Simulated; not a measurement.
# B2 (quintet): from Hartree-Fock to the top rungs, cc-pVTZ, part 2 of 2

Gaussian basis; cc-pVTZ, core rule «outside noble gas», up to 2 orbitals frozen. Earlier steps stand in the parts before.

### 8 CCSDT(Q) on UHF

Contents of in.yaml:

```yaml
crystal:
  periodic: [false, false, false]
  atoms:
    - {symbol: B, position_ang: [0.000000, 0.000000, 0.000000]}
    - {symbol: B, position_ang: [0.000000, 0.000000, 1.561787]}
basis:
  gaussian: {orbitals: cc-pVTZ}
magnetization: {spin_polarized: true, initial_magnetization: 4}
correlation: {method: ccsdt_q, electrons: outside_noble_gas}
```

The run is started by

```console
$ dft run in.yaml --threads 1 --pin off --events-out ev --progress --plain --max-ram 2393MiB
```

The program printed:

```text
Functional definition: HF
  name "HF"
  cite "Fock, Z. Phys. 61, 126 (1930) doi:10.1007/BF01340294"
  parent pbe
  exchange = exact_x
  correlation = 0
698 factors; integrals over basis functions are off by at most 1.2e-7 eV
mean field evaluation 1: about -1337.1220 eV, gradient 8.7e0 eV
mean field evaluation 2: about -1337.1323 eV, gradient 8.6e0 eV
mean field evaluation 4: about -1337.9644 eV, gradient 9.5e-1 eV
mean field evaluation 8: about -1337.9863 eV, gradient 9.7e-5 eV
mean field evaluation 16: about -1337.9761 eV, gradient 7.2e-2 eV
mean field -1337.98632415 eV, -49.1700904927 hartree, gradient 3.5e-6 eV, S^2 6.000882; 0 other end points of the search recorded, 0 dependent functions left out
2 core orbitals not correlated: weight in the atoms' cores, before any rotation towards them, 1.000 or more for the frozen orbitals, at most 0.000 for the correlated occupied ones
reference -1337.98632415 eV, -49.1700904927 hartree; 5, 1 occupied and 53, 57 virtual orbitals, 698 factors
second order -2.58538933 eV of doubles, -0.00000000 eV of singles
cycle   1  -2.93364636 eV  change   -3.5e-1 eV  update   6.3e-2
cycle   2  -3.25412292 eV  change   -3.2e-1 eV  update   3.2e-2
cycle   3  -3.28321917 eV  change   -2.9e-2 eV  update   1.4e-2
cycle   4  -3.27867586 eV  change    4.5e-3 eV  update   6.4e-3
cycle   5  -3.28432919 eV  change   -5.7e-3 eV  update   1.7e-3
cycle   6  -3.28348967 eV  change    8.4e-4 eV  update   7.0e-4
cycle   7  -3.28351918 eV  change   -3.0e-5 eV  update   2.2e-4
cycle   8  -3.28381921 eV  change   -3.0e-4 eV  update   8.5e-5
cycle   9  -3.28375585 eV  change    6.3e-5 eV  update   2.9e-5
cycle  10  -3.28371916 eV  change    3.7e-5 eV  update   8.8e-6
cycle  11  -3.28372497 eV  change   -5.8e-6 eV  update   3.3e-6
cycle  12  -3.28373140 eV  change   -6.4e-6 eV  update   1.6e-6
cycle  13  -3.28373207 eV  change   -6.6e-7 eV  update   3.4e-7
perturbative correction -0.00826317 eV, -0.0003036658 hartree
Total energy: -1341.27831938 eV, -49.2910690861 hartree
```

It took 37 s on 1 thread of Intel Xeon at 2.50GHz, shared host; peak memory 0.38 GiB.

From the report: ⟨S²⟩ of the determinant 6.001 (pure quintet: 6.00); correlation -3.2920 eV; T1 0.023; largest double amplitude 0.09.

### 9 CASSCF and MRCISD+Q, 6 electrons in 8 orbitals

Contents of in.yaml:

```yaml
crystal:
  periodic: [false, false, false]
  atoms:
    - {symbol: B, position_ang: [0.000000, 0.000000, 0.000000]}
    - {symbol: B, position_ang: [0.000000, 0.000000, 1.561787]}
basis:
  gaussian: {orbitals: cc-pVTZ}
magnetization: {spin_polarized: false, initial_magnetization: 4}
correlation: {method: fic_mrcisd_q, electrons: outside_noble_gas, active_space: {window: {electrons: 6, orbitals: 8}, shells: [{species: B, l: s, shell: 2}, {species: B, l: p, shell: 2}]}}
```

Launched as before.

The program printed:

```text
Functional definition: HF
  name "HF"
  cite "Fock, Z. Phys. 61, 126 (1930) doi:10.1007/BF01340294"
  parent pbe
  exchange = exact_x
  correlation = 0
698 factors; integrals over basis functions are off by at most 1.2e-7 eV
mean field evaluation 1: about -1336.8906 eV, gradient 8.9e0 eV
mean field evaluation 2: about -1336.8970 eV, gradient 8.9e0 eV
mean field evaluation 4: about -1337.9629 eV, gradient 9.2e-1 eV
mean field evaluation 8: about -1337.9758 eV, gradient 1.4e-3 eV
mean field -1337.97581681 eV, -49.1697043554 hartree, gradient 8.2e-6 eV, S^2 6.000000; 0 other end points of the search recorded, 0 dependent functions left out
reference -1337.97581681 eV, -49.1697043554 hartree; 7, 3 occupied and 53, 57 virtual orbitals, 698 factors
state -1339.31663993 eV, -49.2189786961 hartree
contracted CI cycle   1: correlation 0.00000000 eV, 0.0000000000 hartree, residual 1.10e1 eV
contracted CI cycle   2: correlation -1.82086732 eV, -0.0669156398 hartree, residual 2.03e0 eV
contracted CI cycle   3: correlation -1.87923760 eV, -0.0690607078 hartree, residual 4.29e-1 eV
contracted CI cycle   4: correlation -1.88196551 eV, -0.0691609569 hartree, residual 9.79e-2 eV
contracted CI cycle   5: correlation -1.88210807 eV, -0.0691661960 hartree, residual 2.52e-2 eV
contracted CI cycle   6: correlation -1.88211682 eV, -0.0691665175 hartree, residual 6.28e-3 eV
contracted CI cycle   7: correlation -1.88211732 eV, -0.0691665358 hartree, residual 1.48e-3 eV
contracted CI cycle   8: correlation -1.88211735 eV, -0.0691665369 hartree, residual 3.58e-4 eV
state -1339.31663993 eV, -49.2189786961 hartree; corrected -1341.27216703 eV, -49.2908429915 hartree
Total energy: -1341.27216703 eV, -49.2908429915 hartree
Checks for a lower state left out: starts, orbital_swaps
```

It took 7.5 s on 1 thread of Intel Xeon at 2.50GHz, shared host.

From the report: 60 determinants; active occupations 1.96, 1.00, 0.99, 0.98, 0.98, 0.03, 0.03, 0.02.

### 10 CASSCF and NEVPT4(SD), 6 electrons in 8 orbitals

Contents of in.yaml:

```yaml
crystal:
  periodic: [false, false, false]
  atoms:
    - {symbol: B, position_ang: [0.000000, 0.000000, 0.000000]}
    - {symbol: B, position_ang: [0.000000, 0.000000, 1.561787]}
basis:
  gaussian: {orbitals: cc-pVTZ}
magnetization: {spin_polarized: false, initial_magnetization: 4}
correlation: {method: fic_nevpt4_sd, electrons: outside_noble_gas, active_space: {window: {electrons: 6, orbitals: 8}, shells: [{species: B, l: s, shell: 2}, {species: B, l: p, shell: 2}]}}
```

Launched as before.

The program printed:

```text
Functional definition: HF
  name "HF"
  cite "Fock, Z. Phys. 61, 126 (1930) doi:10.1007/BF01340294"
  parent pbe
  exchange = exact_x
  correlation = 0
698 factors; integrals over basis functions are off by at most 1.2e-7 eV
mean field evaluation 1: about -1336.8906 eV, gradient 8.9e0 eV
mean field evaluation 2: about -1336.8970 eV, gradient 8.9e0 eV
mean field evaluation 4: about -1337.9629 eV, gradient 9.2e-1 eV
mean field evaluation 8: about -1337.9758 eV, gradient 1.4e-3 eV
mean field -1337.97581681 eV, -49.1697043554 hartree, gradient 8.2e-6 eV, S^2 6.000000; 0 other end points of the search recorded, 0 dependent functions left out
reference -1337.97581681 eV, -49.1697043554 hartree; 7, 3 occupied and 53, 57 virtual orbitals, 698 factors
state -1339.31663993 eV, -49.2189786961 hartree
state -1339.31663993 eV, -49.2189786961 hartree; corrected -1341.22331690 eV, -49.2890477821 hartree
Total energy: -1341.22331690 eV, -49.2890477821 hartree
Checks for a lower state left out: starts, orbital_swaps
```

Run time: 4.6 s. Hardware: 1 thread of Intel Xeon at 2.50GHz, shared host.

From the report: 60 determinants; active occupations 1.96, 1.00, 0.99, 0.98, 0.98, 0.03, 0.03, 0.02.

### 11 CASSCF and NEVPT2, 6 electrons in 8 orbitals

Contents of in.yaml:

```yaml
crystal:
  periodic: [false, false, false]
  atoms:
    - {symbol: B, position_ang: [0.000000, 0.000000, 0.000000]}
    - {symbol: B, position_ang: [0.000000, 0.000000, 1.561787]}
basis:
  gaussian: {orbitals: cc-pVTZ}
magnetization: {spin_polarized: false, initial_magnetization: 4}
correlation: {method: sc_nevpt2, electrons: outside_noble_gas, active_space: {window: {electrons: 6, orbitals: 8}, shells: [{species: B, l: s, shell: 2}, {species: B, l: p, shell: 2}]}}
```

Launched as before.

The program printed:

```text
Functional definition: HF
  name "HF"
  cite "Fock, Z. Phys. 61, 126 (1930) doi:10.1007/BF01340294"
  parent pbe
  exchange = exact_x
  correlation = 0
698 factors; integrals over basis functions are off by at most 1.2e-7 eV
mean field evaluation 1: about -1336.8906 eV, gradient 8.9e0 eV
mean field evaluation 2: about -1336.8970 eV, gradient 8.9e0 eV
mean field evaluation 4: about -1337.9629 eV, gradient 9.2e-1 eV
mean field evaluation 8: about -1337.9758 eV, gradient 1.4e-3 eV
mean field -1337.97581681 eV, -49.1697043554 hartree, gradient 8.2e-6 eV, S^2 6.000000; 0 other end points of the search recorded, 0 dependent functions left out
reference -1337.97581681 eV, -49.1697043554 hartree; 7, 3 occupied and 53, 57 virtual orbitals, 698 factors
state -1339.31663993 eV, -49.2189786961 hartree
state -1339.31663993 eV, -49.2189786961 hartree; corrected -1340.80404696 eV, -49.2736398963 hartree
Total energy: -1340.80404696 eV, -49.2736398963 hartree
Checks for a lower state left out: starts, orbital_swaps
```

Wall time 2.9 s (1 thread of Intel Xeon at 2.50GHz, shared host).

From the report: 60 determinants; active occupations 1.96, 1.00, 0.99, 0.98, 0.98, 0.03, 0.03, 0.02.

### 12 How many determinants matter

Natural occupations of the CASSCF valence state about the gap (report; correlated orbitals 1 to 8): 1.956, 1.002, 0.994, 0.983, 0.983, 0.033, 0.033, 0.017. The count of effectively unpaired electrons, Σ n²(2 − n)², is 4.02; a single determinant of this spin has 4.

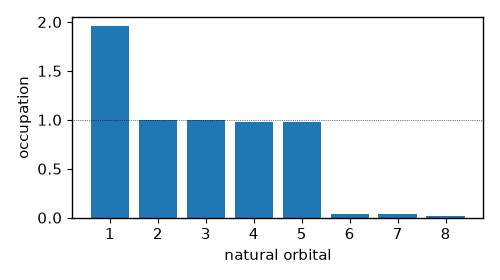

Natural occupations of the CASSCF valence state.

### 13 The ladder

The yardstick is UCCSDT(Q), where the cluster series has nearly closed. Rows without a time come out of other runs: HF, MP2 and CCSD of CCSD(T), CCSDT of CCSDT(Q), CASSCF and MRCISD of the multireference runs.

Differences are taken before rounding.

```
            method  energy from the lowest RHF (meV)  from UCCSDT(Q) (meV)   time
               RHF                               0.0               +3302.5       
               UHF                             -10.5               +3292.0       
              RMP2                           -2597.7                +704.8       
              UMP2                           -2595.9                +706.6       
              CISD                           -3103.6                +198.9   12 s
             RCCSD                           -3109.1                +193.4       
             UCCSD                           -3110.1                +192.5       
          RCCSD(T)                           -3264.0                 +38.5  2.7 s
          UCCSD(T)                           -3264.8                 +37.7  2.7 s
           BCCD(T)                           -3263.5                 +39.0  3.6 s
            RCCSDT                           -3293.6                  +8.9       
            UCCSDT                           -3294.2                  +8.3       
         RCCSDT(Q)                           -3301.7                  +0.8   42 s
         UCCSDT(Q)                           -3302.5                     0   37 s
    CASSCF valence                           -1340.8               +1961.7       
    NEVPT2 valence                           -2828.2                +474.3  2.9 s
NEVPT4(SD) valence                           -3247.5                 +55.0  4.6 s
    MRCISD valence                           -3223.0                 +79.6       
  MRCISD+Q valence                           -3296.4                  +6.2  7.5 s
```

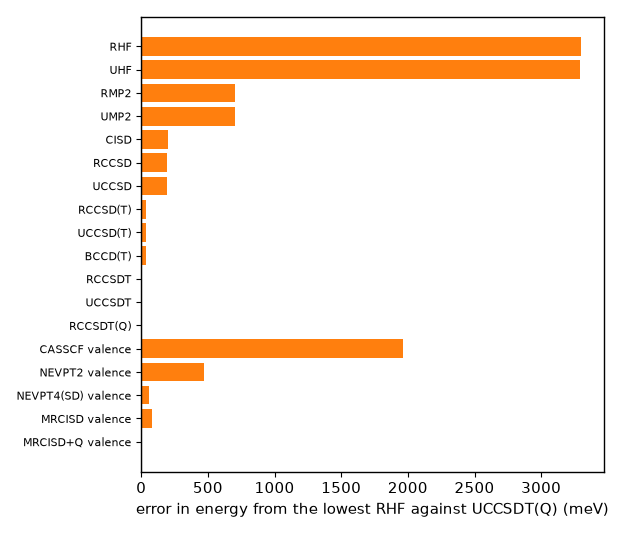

Deviations from UCCSDT(Q), method by method.

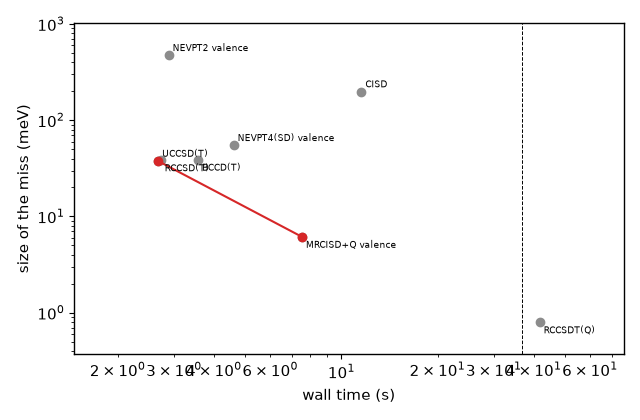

Accuracy for the time spent; red marks the levels that beat every quicker one drawn (of those quicker than the yardstick), and the dashed line is the time of UCCSDT(Q). Times are from a shared host.

### 14 Results

This closing draws on all 2 parts.

| quantity | value |
| --- | --- |
| UCCSDT(Q) below the RHF energy | -3.3025 eV |
| RMP2 from UCCSDT(Q) | +704.8 meV |
| UMP2 from UCCSDT(Q) | +706.6 meV |
| RCCSD from UCCSDT(Q) | +193.4 meV |
| RCCSD(T) from UCCSDT(Q) | +38.5 meV |
| UCCSD(T) from UCCSDT(Q) | +37.7 meV |
| RCCSDT(Q) from UCCSDT(Q) | +0.8 meV |
| NEVPT2 valence from UCCSDT(Q) | +474.3 meV |
| NEVPT4(SD) valence from UCCSDT(Q) | +55.0 meV |
| MRCISD+Q valence from UCCSDT(Q) | +6.2 meV |
| levels within 1 kcal/mol (43 meV) | RCCSD(T), UCCSD(T), BCCD(T), RCCSDT, UCCSDT, RCCSDT(Q), MRCISD+Q valence |
| T1 diagnostic | 0.022 |
| effectively unpaired electrons | 4.02 |

RCCSD(T) lands +38.5 meV from the yardstick (1.2 % of the correlation energy). One determinant dominates. Of the multireference levels listed MRCISD+Q valence comes nearest in total energy (+6.2 meV), which doesn't show that its space is the better one. These misses are within one basis, not against nature; the frozen cores of restricted and unrestricted runs differ, which can shift their rows.

MRCISD+Q valence reaches 6.2 meV from the reference in 7.5 s, where UCCSDT(Q) took 37 s; the quickest level in the cost chart, UCCSD(T), takes 2.7 s and misses by 37.7 meV.
